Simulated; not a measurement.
# Bands of MoSe₂ along high-symmetry lines

Two layers of MoSe₂, with a = 3.288 Å in the plane. These bands were calculated with the PBE functional and spin–orbit coupling (a plane-wave cutoff of 600 eV and 18 × 18 × 1 k-points). Dots are the computed points. Zero is the top of the valence band.

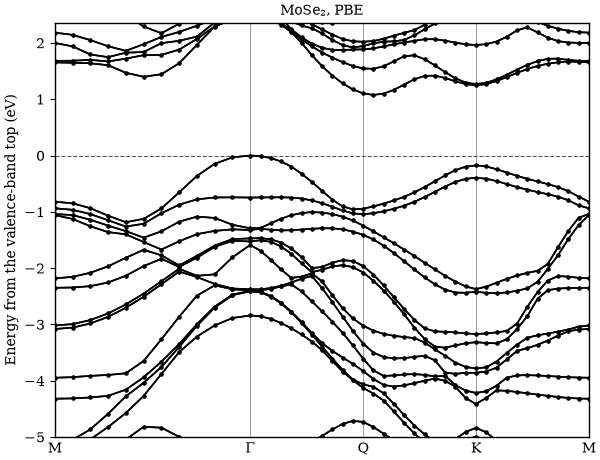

On the lines shown, the highest filled state is at Γ, the lowest empty one between Q and K (about 9 % of the way from Q). That makes an indirect gap of 1.08 eV. Vertical transitions start at 1.42 eV, at K. Gaps from PBE tend to fall short of measured ones, often by a third or more.

| point | highest filled (eV) | lowest empty (eV) | difference (eV) |
| --- | --- | --- | --- |
| M | −0.82 | 1.65 | 2.47 |
| Γ | 0.00 | 2.45 | 2.45 |
| Q | −0.94 | 1.10 | 2.05 |
| K | −0.18 | 1.25 | 1.42 |

Some of these levels lie outside the frame of the plot.

Cost of the run (SCF and bands, PBE+D3(BJ), spin-orbit, MoSe2, 6 atoms, k-mesh 18×18×1, cutoff 600 eV): 5.7 min of wall time on 4 threads of Arm Neoverse V1, shared host.
